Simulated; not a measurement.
**Single-point calculation, with input and output: Li4Nb4O11 (charge +2)**

Li4Nb4O11 (defect cell, 19 atoms in the cell, total charge +2), computed with DFT LDA, scalar-relativistic, plane waves, PAW, PAW set soft_1, no spin polarisation.

The structure derives from an entry of the Crystallography Open Database. Figures and captions count atoms from 1; the log counts them from 0 in places.

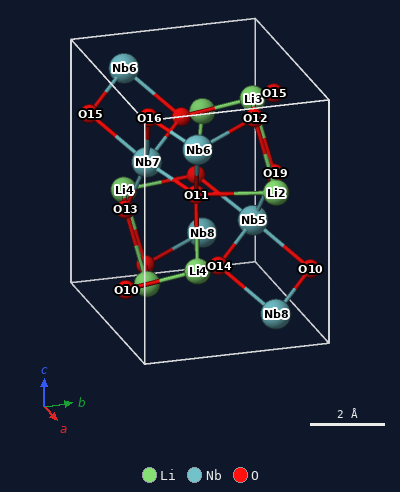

*The structure (ball-and-stick view of the cell of the calculation, seen at an oblique angle; atoms are numbered from 1 in the order of the input).*

Input file:
```yaml
crystal:
  lattice:
    - [5.1452322996, 0.0, 0.0]
    - [0.0, -2.9706012532, 4.620239036]
    - [0.0, -5.9412025064, -4.620239036]
  atoms:
    - { symbol: Li, position: [0.5, 0.2133117699, 0.1433441151] }
    - { symbol: Li, position: [0.0, 0.7133117699, 0.6433441151] }
    - { symbol: Li, position: [0.5, 0.7866882301, 0.8566558849] }
    - { symbol: Li, position: [0.0, 0.2866882301, 0.3566558849] }
    - { symbol: Nb, position: [0.5, 0.7881012484, 0.3559493758] }
    - { symbol: Nb, position: [0.0, 0.2881012484, 0.8559493758] }
    - { symbol: Nb, position: [0.5, 0.2118987516, 0.6440506242] }
    - { symbol: Nb, position: [0.0, 0.7118987516, 0.1440506242] }
    - { symbol: O, position: [0.3018964729, 0.4783352707, 0.7416321758] }
    - { symbol: O, position: [0.8018964729, 0.9783352707, 0.2416321758] }
    - { symbol: O, position: [0.8298515747, 0.3465872231, 0.6098841282] }
    - { symbol: O, position: [0.8682519525, 0.648483696, 0.9117806011] }
    - { symbol: O, position: [0.3682519525, 0.148483696, 0.4117806011] }
    - { symbol: O, position: [0.6981035271, 0.5216647293, 0.2583678242] }
    - { symbol: O, position: [0.1981035271, 0.0216647293, 0.7583678242] }
    - { symbol: O, position: [0.6701484253, 0.1534127769, 0.8901158718] }
    - { symbol: O, position: [0.1435259103, 0.6212105967, 0.4368305034] }
    - { symbol: O, position: [0.1317480475, 0.351516304, 0.0882193989] }
    - { symbol: O, position: [0.6317480475, 0.851516304, 0.5882193989] }
total_charge: 2
basis:
  ecutwfc: 420
kpoints:
  mp_grid: { grid: [4, 4, 4] }
hamiltonian:
  xc: lda
  pseudopotentials: { kind: paw, paw: { folder: soft_1 } }
scf:
  occupations: { method: gaussian, width: 0.05 }
output:
  forces: true
  stress: true
  eigenvalues: true
  write_density: true
  write_potential: true
  elf: true
  volumetric_format: npy
```

Hardware: 4 threads of Arm Neoverse N1, 98 GiB of memory available, shared host.

Launch command:
```bash
dft run input.yaml --threads 4 --pin off --max-ram 8192MiB --backend cpu --events-out ev --progress --plain --runs-dir out
```

Output:
```
Warning: [file] the record states the generating functional pbe (its physics header spells it `PBE`), which answers neither for hamiltonian.xc's functional nor for the lda family's — results may be inconsistent (PPs are generated against a specific XC)
Warning: [file] the record states the generating functional pbe (its physics header spells it `PBE`), which answers neither for hamiltonian.xc's functional nor for the lda family's — results may be inconsistent (PPs are generated against a specific XC)
Warning: [file] the record states the generating functional pbe (its physics header spells it `PBE`), which answers neither for hamiltonian.xc's functional nor for the lda family's — results may be inconsistent (PPs are generated against a specific XC)
Engine: dft, aarch64-unknown-linux-gnu
Pseudopotentials: kind: paw
Pseudopotential: Li, paw, valence charge 3, recommended cutoff 420 eV (normal), [file]
Pseudopotential: Nb, paw, valence charge 13, recommended cutoff 420 eV (normal), [file]
Pseudopotential: O, paw, valence charge 6, recommended cutoff 420 eV (normal), [file]
Functional definition: SPW92
  exchange = slater_x
  correlation = pw_c
Crystal: 19 atoms, lattice volume = 211.853 Å³
Basis set: ecut = 420 eV, 4147 PW (Γ)
Bands: 83, of which v1, the nominal top of the filled ones, is band 64 counted from 1 (63 counted from 0)
Symmetry: 1 space group operations
Space group: P1 (ITA 1), of the structure as read, at distance tolerance 6.0e-5 Å
k-points: 36 of 64 (time reversal used)
Non-local potential: Li, projectors of the file, l = 0: 3, l = 1: 2, l = 2: 1
Non-local potential: Nb, projectors of the file, l = 0: 3, l = 1: 2, l = 2: 2, l = 3: 1
Non-local potential: O, projectors of the file, l = 0: 2, l = 1: 2, l = 2: 1
PAW form: soft (Blöchl's): semilocal exchange-correlation on the pseudo side does not see the compensation charge
PAW frozen core: Nb, regenerated for the run's functional, and the local potential with it (the file was generated under x = pbe(κ = 0.804, μ = 0.2195149727645171), c = pbe(β = 0.06672455060314922))
PAW frozen core: O, regenerated for the run's functional, and the local potential with it (the file was generated under x = pbe(κ = 0.804, μ = 0.2195149727645171), c = pbe(β = 0.06672455060314922))
PAW one-centre angular grid: Li, 110 points (default); XC on 64 Gauss nodes
PAW one-centre angular grid: Nb, 590 points (default); XC on 64 Gauss nodes
PAW one-centre angular grid: O, 110 points (default); XC on 64 Gauss nodes
Initial density: superposition of atomic densities (chi_scale 0.1, normalization cell, long waves kept (reshape's long-wave potential 0.30 eV rms))
Initial wavefunctions: pseudopotential atomic-orbital guess
Functional: x = slater, c = lda
SCF iter   1: F=—  HF=-24723.329429 eV  |F-HF|=—  |Δ(HF+E_count)|=         —  Δρ=9.17e-2  dr2=1.86e1  ethr=3.10e-3  ⟨swp⟩=5.0  Hψ=10457  notcnv=0  defer=175
preconditioner: auto → Resta (q_TF=auto, 2.509 Å⁻¹)  ε∞=5.5  [insulator: Δε(μ)=2.315 eV  Ē_g=11.320 eV  σ=0.050 eV  W_gap=1.00  n_scr=50 (ndim 8)  ℏωp=23.9 eV  f_vac=0.000  D(μ)=0.00/eV (n_scr^D=0)  ε∞_Penn≈5.5]
SCF iter   2: F=—  HF=-24720.028015 eV  |F-HF|=—  |Δ(HF+E_count)|=    3.30e0  Δρ=4.21e-2  dr2=4.36e0  ethr=3.10e-3  ⟨swp⟩=2.3  Hψ=4961  notcnv=0  defer=474
SCF iter   3: F=—  HF=-24719.036477 eV  |F-HF|=—  |Δ(HF+E_count)|=   9.92e-1  Δρ=8.28e-3  dr2=1.88e-1  ethr=3.10e-3  ⟨swp⟩=2.4  Hψ=3924  notcnv=0  defer=474
SCF iter   4: F=—  HF=-24718.998383 eV  |F-HF|=—  |Δ(HF+E_count)|=   3.81e-2  Δρ=2.00e-3  dr2=1.51e-2  ethr=1.47e-4  ⟨swp⟩=2.7  Hψ=4674  notcnv=0  defer=468
SCF iter   5: F=—  HF=-24718.998351 eV  |F-HF|=—  |Δ(HF+E_count)|=   3.18e-5  Δρ=6.04e-4  dr2=1.15e-3  ethr=1.18e-5  ⟨swp⟩=2.8  Hψ=4659  notcnv=0  defer=468
SCF iter   6: F=—  HF=-24718.998422 eV  |F-HF|=—  |Δ(HF+E_count)|=   7.09e-5  Δρ=1.76e-4  dr2=9.08e-5  ethr=8.97e-7  ⟨swp⟩=2.0  Hψ=3744  notcnv=0  defer=468
SCF iter   7: F=—  HF=-24718.998560 eV  |F-HF|=—  |Δ(HF+E_count)|=   1.38e-4  Δρ=5.00e-5  dr2=7.26e-6  ethr=7.09e-8  ⟨swp⟩=2.1  Hψ=3795  notcnv=0  defer=468
SCF iter   8: F=—  HF=-24718.998560 eV  |F-HF|=—  |Δ(HF+E_count)|=   1.61e-7  Δρ=1.88e-5  dr2=9.16e-7  ethr=5.67e-9  ⟨swp⟩=2.0  Hψ=4672  notcnv=0  defer=468
SCF iter   9: F=-24718.998560 eV  HF=-24718.998560 eV  |F-HF|=2.90e-8  |Δ(HF+E_count)|=   7.85e-8  Δρ=5.61e-6  dr2=7.00e-8  ethr=7.81e-11  ⟨swp⟩=13.6  Hψ=23039  notcnv=0
SCF 1 converged in 9 iterations: F = -24718.998560 eV  dr2 = 7.00e-8
  greatest PAW one-centre occupation: 1.000 electrons in one spin orbital (limit 2), on the Li atom at site 1 (counted from 0), in its partial waves of l = 0
```

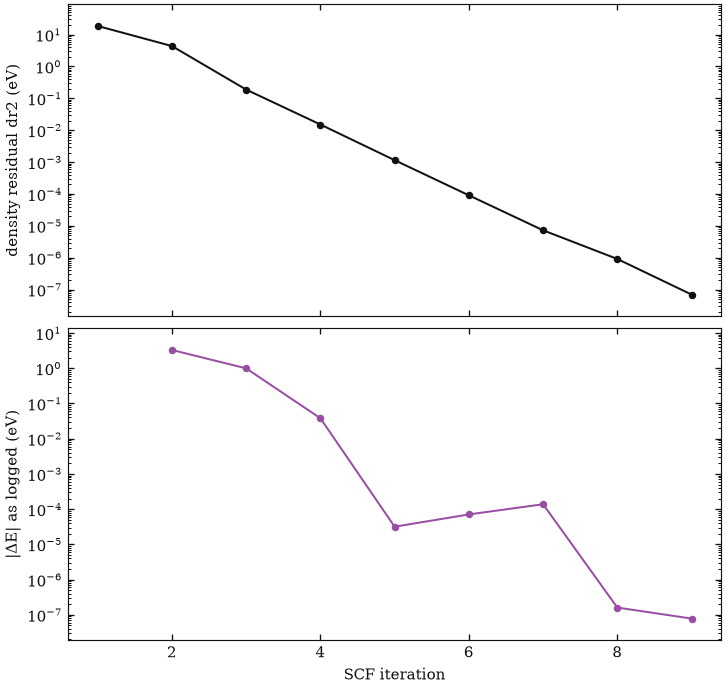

*Convergence of the self-consistent field: density residual dr2 and size of the energy change against the SCF iteration.*

The residual falls at every step.

```
SCF converged after 9 iterations
Free energy (F): -24718.998560 eV
Harris-Foulkes:  -24718.998560 eV  (|F-HF|=2.90e-8)
Internal energy: -24718.998560 eV  (E = F + TS)
E sigma→0 (E₀):  -24718.998560 eV
Fermi energy:    7.341968 eV
--- Per-component energies (eV) ---
  E_band       = -1130.801599
  E_kinetic    = 3362.866289
  E_local      = -8801.062074  (includes V_loc(G=0)·N_el)
  E_nonlocal   = 892.156892
  E_hartree    = 3125.897899
  E_xc         = -1448.791225
  E_vxc        = -1817.057618  (∫ρ·V_xc dr)
  E_paw        = -13635.668142  (= ΣΔE_a)
  E_vpaw       = -1019.507728  (= ΣTr[D̂ρ^β])
  E_aug_tail   = 0.009881  (compensation charges beyond the density's cutoff)
  E_ewald      = -8217.176990
  E_core_change = 2.768911  (= ΣΔE_core)
  E_smearing   = -0.000000  (= −TS)
  E_closure    = 0.000000  (closes the sum)
  E_deformation_potential = 34.175448  (in the stress; not in F)
  Σ components = -24718.998560   (vs F -24718.998560, Δ=0.00e0)
--- Forces (eV/Å), atoms counted from 1 ---
  atom   1  Li     0.32132095    -0.48657234     0.72955453
  atom   2  Li    -0.17719816    -0.53126179    -0.14661132
  atom   3  Li     0.30474704     0.99239411     0.55882771
  atom   4  Li     0.10739904    -0.50204424    -0.11234598
  atom   5  Nb    -0.79472745    -5.49504071    -3.87575581
  atom   6  Nb     0.09077018     2.33810924     0.58545831
  atom   7  Nb     0.01732014    -1.33501615     0.60690830
  atom   8  Nb    -3.88215371     0.97511968    -2.90055326
  atom   9  O      0.03149798    -0.43631726    -0.38092740
  atom  10  O     -0.26914482     1.11929111    -0.42204990
  atom  11  O     -0.33330411    -0.25558028    -0.58792346
  atom  12  O      0.63758372    -2.27132554    -0.33226047
  atom  13  O     -0.02622613     2.67417425    -0.15278175
  atom  14  O      0.83426039     0.61920398     1.66267383
  atom  15  O      0.06323722    -0.48622467    -0.56065239
  atom  16  O     -0.30598065     0.01674190    -0.43861009
  atom  17  O      3.44250118     2.61946217     5.05309763
  atom  18  O      0.53313494    -1.84033942     0.31053624
  atom  19  O     -0.59500516     2.28527272     0.40341413
  max |Σ_I F_I| component: 4.68e-5 eV/Å
--- Stress (GPa, compression-positive) ---
        1.109563       0.706658      -3.264912
        0.706658       1.029908      -0.886689
       -3.264913      -0.886688      -1.032152
  P = ⅓ Tr σ = 0.3691 GPa (3.691 kbar)
--- Band table (eV; the first three rows and the last of 36) ---
  k-point 0: bands = ["-48.4456", "-47.8362", "-46.9448", "-46.7850", "-34.9219", "-34.8921", "-33.8832", "-33.3213", "-24.8331", "-24.7245", "-24.5202", "-24.2743", "-24.0770", "-23.8272", "-23.5648", "-23.3901", "-23.2262", "-23.1551", "-22.9863", "-22.9540", "-10.2953", "-9.8215", "-9.7841", "-9.4623", "-9.2598", "-9.1475", "-8.6883", "-8.6696", "-8.3647", "-8.0960", "-7.8679", "1.9111", "2.2094", "2.3503", "2.5036", "2.6231", "2.7607", "2.8593", "3.1159", "3.1537", "3.4000", "3.4194", "3.5748", "3.6645", "3.9279", "4.0939", "4.4600", "4.5993", "4.6718", "4.7627", "4.8713", "5.0258", "5.2928", "5.4678", "5.6291", "5.7364", "5.8672", "6.0346", "6.0709", "6.1628", "6.3596", "6.5509", "6.7510", "6.8678", "7.8371", "9.1204", "9.3645", "9.9810", "10.3953", "10.6883", "10.7249", "11.3581", "11.4488", "11.6650", "11.8126", "11.9522", "12.1381", "12.1939", "13.3774", "13.7395", "14.2839", "14.9466", "15.0880"]
  k-point 1: bands = ["-48.4456", "-47.8362", "-46.9448", "-46.7850", "-34.9219", "-34.8921", "-33.8832", "-33.3213", "-24.8330", "-24.7245", "-24.5203", "-24.2744", "-24.0769", "-23.8271", "-23.5644", "-23.3899", "-23.2269", "-23.1550", "-22.9861", "-22.9541", "-10.2524", "-9.8856", "-9.7674", "-9.4797", "-9.2768", "-9.1379", "-8.6895", "-8.6538", "-8.3575", "-8.0926", "-7.8600", "1.9391", "2.2271", "2.3614", "2.5103", "2.6271", "2.7405", "2.8658", "3.0703", "3.1840", "3.2617", "3.4045", "3.5544", "3.6938", "3.9611", "4.0948", "4.3404", "4.5182", "4.7071", "4.8525", "5.0891", "5.1675", "5.3132", "5.4100", "5.5460", "5.7018", "5.8497", "5.9076", "6.1059", "6.2210", "6.3360", "6.5392", "6.7331", "6.8962", "7.8584", "9.1045", "9.3650", "9.9702", "10.4154", "10.6803", "10.7223", "11.3664", "11.4644", "11.6507", "11.8315", "11.9425", "12.1223", "12.2731", "13.4148", "13.7188", "14.2743", "14.9013", "15.0172"]
  k-point 2: bands = ["-48.4456", "-47.8362", "-46.9448", "-46.7850", "-34.9219", "-34.8921", "-33.8832", "-33.3213", "-24.8329", "-24.7245", "-24.5204", "-24.2745", "-24.0769", "-23.8270", "-23.5641", "-23.3897", "-23.2277", "-23.1549", "-22.9860", "-22.9542", "-10.1908", "-9.9605", "-9.7608", "-9.4941", "-9.2894", "-9.1326", "-8.6910", "-8.6388", "-8.3505", "-8.0891", "-7.8521", "1.9818", "2.2051", "2.3412", "2.6148", "2.6439", "2.7359", "2.9567", "2.9747", "3.0408", "3.1069", "3.4646", "3.6149", "3.7727", "3.7874", "4.1174", "4.3940", "4.4606", "4.7883", "4.9208", "5.0674", "5.2447", "5.4131", "5.4613", "5.5041", "5.6587", "5.7882", "5.8504", "6.0369", "6.2083", "6.3988", "6.5323", "6.7170", "6.9109", "7.8767", "9.0877", "9.3689", "9.9650", "10.4222", "10.6672", "10.7316", "11.3915", "11.4507", "11.6450", "11.8476", "11.9458", "12.1132", "12.3416", "13.4625", "13.7005", "14.2693", "14.8374", "14.9649"]
  k-point 35: bands = ["-48.4442", "-47.8377", "-46.9376", "-46.7925", "-34.9219", "-34.8922", "-33.8833", "-33.3213", "-24.8293", "-24.7303", "-24.5242", "-24.2416", "-24.0944", "-23.8452", "-23.4993", "-23.4852", "-23.1995", "-23.0758", "-23.0463", "-22.9691", "-9.9828", "-9.8678", "-9.6830", "-9.3990", "-9.3415", "-9.2064", "-8.8200", "-8.8034", "-8.2902", "-8.2256", "-7.8298", "2.0162", "2.2186", "2.3199", "2.3864", "2.5074", "2.7676", "2.8723", "2.9666", "3.2002", "3.2743", "3.4546", "3.7219", "3.8605", "3.9541", "3.9881", "4.2206", "4.4235", "4.8192", "4.9490", "5.0114", "5.2876", "5.3874", "5.4506", "5.4988", "5.5992", "5.8361", "5.9102", "6.0490", "6.1314", "6.3284", "6.5159", "6.6909", "6.7819", "7.8562", "9.2033", "9.4228", "9.9330", "10.4900", "10.5967", "10.7236", "11.0478", "11.4504", "11.5174", "11.8781", "11.9420", "12.1262", "12.3605", "13.3085", "13.7591", "14.4956", "15.1281", "15.2278"]
```

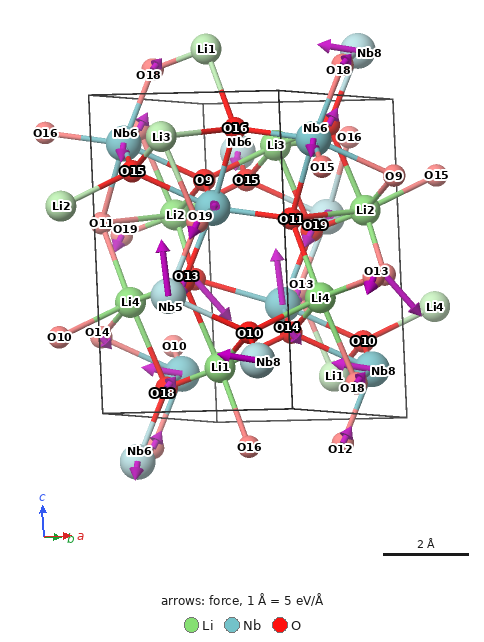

*Forces on the atoms as pink arrows (ball-and-stick view of the cell of the calculation, seen at an oblique angle; neighbours outside the cell are drawn fainter; atoms are numbered from 1 in the order of the input).*

The largest act on Nb5 (6.77 eV/Å); O17 (6.65 eV/Å); Nb8 (4.94 eV/Å); O13 (2.68 eV/Å), among others. The geometry is not a stationary point of this energy.

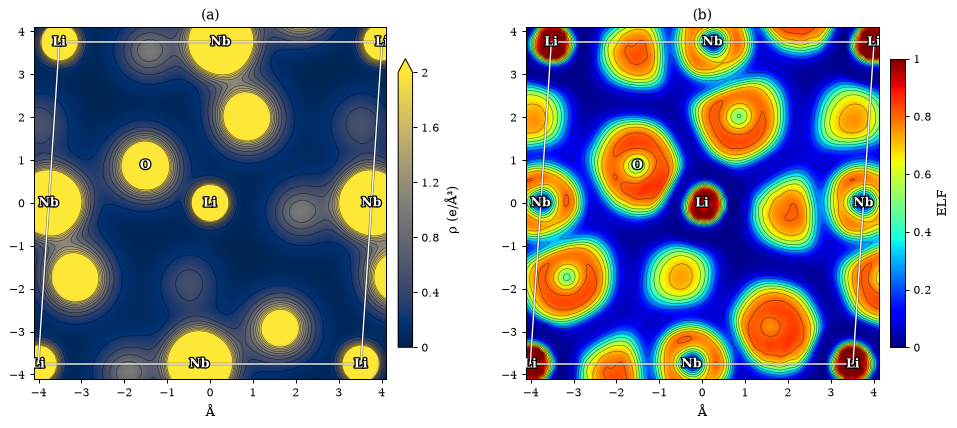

*(a) valence electron density; (b) ELF on the (110) plane of the calculation cell.*

Atoms in the plane: Li, Nb and O. Li–O (1.75 Å): ρ is about 0.55 e/Å³ halfway; the ELF is about 0.60 at the midpoint. Away from the nuclei the density in this plane falls to 0.03 e/Å³ at its lowest. The strong features right at Li and Nb lie inside the PAW spheres (semicore, d or f shells) and say nothing about bonding. Core electrons are frozen (PAW), so the fields are smoothed inside the atomic spheres.

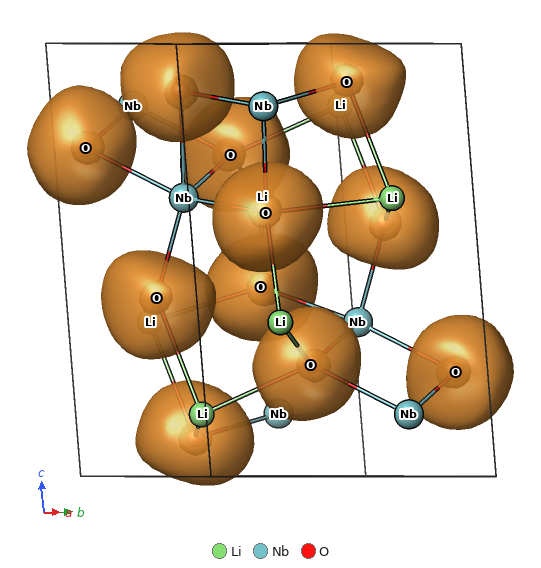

*Isosurface of the electron localisation function at 0.6 (orange), seen at an oblique angle. Only the valence region is drawn (cores and ρ < 0.01 e/Å³ removed). Sticks mark near contacts. The outline is the calculation cell.*

Along the contacts the grid gives the following. Li–O (1.75 Å): the ELF is about 0.60 at the midpoint. Nb–O (1.88 Å): the ELF peaks at about 0.80 in the valence shell of O, 0.6 Å from its nucleus, and drops to about 0.30 between the two atoms.

Results in brief:

```csv
quantity,value
outcome,converged
electrons treated,128
free energy,−24718.9986 eV
Fermi energy,7.342 eV
gap on the k-point mesh,0.86 eV
pressure,0.37 GPa
largest force (length of the vector),6.771 eV/Å
wall time,45 s (CPU time 2.9 min)
peak memory,0.87 GiB
```

Warnings of the run: the PAW datasets were made with another functional.
